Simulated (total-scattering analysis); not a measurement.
# Liquid Au: g(r) and the number of neighbours

Liquid Au at 1620 K, in a periodic box of 900 atoms; classical molecular dynamics, EAM universal-3 functions (Foiles, Baskes and Daw, Phys. Rev. B 33, 7983 (1986)). The density is 17.06 g/cm³. All curves are averages over 8.4 ps. How it was made: 900 atoms placed at random at 17.3 g/cm³, melted at 1800 K for 8 ps, cooled at 200 K/ps.

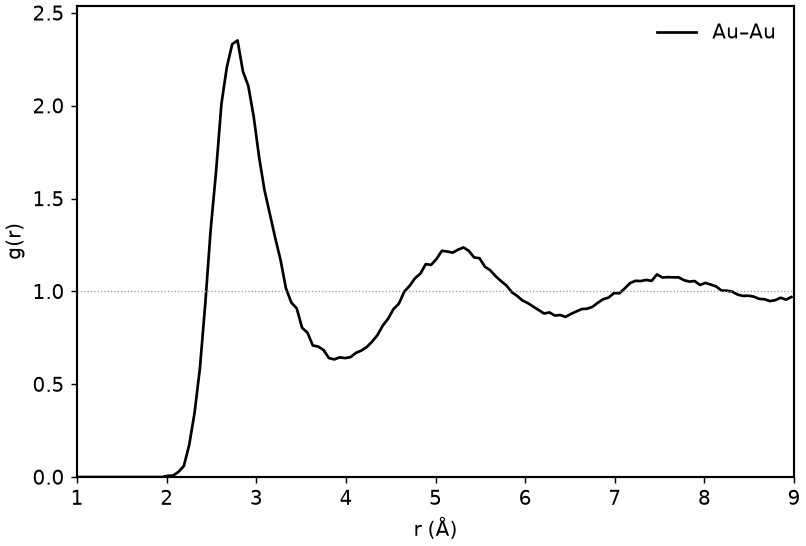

The Au–Au curve has its first peak at 2.77 Å and its first minimum at 3.94 Å. Counting up to there gives 12.79 Au atoms around each Au. g(r) doesn't fall to zero there (it stays at 0.64), so the count depends somewhat on where the shell is taken to end. At larger r the curves settle towards 1, since the order is only local.

Unless a measurement is named, the values are calculated.

Measured cost: 12 s on 1 thread of Arm Neoverse V1, shared host (LAMMPS, dynamics of 12060 steps in all, Au, 900 atoms).
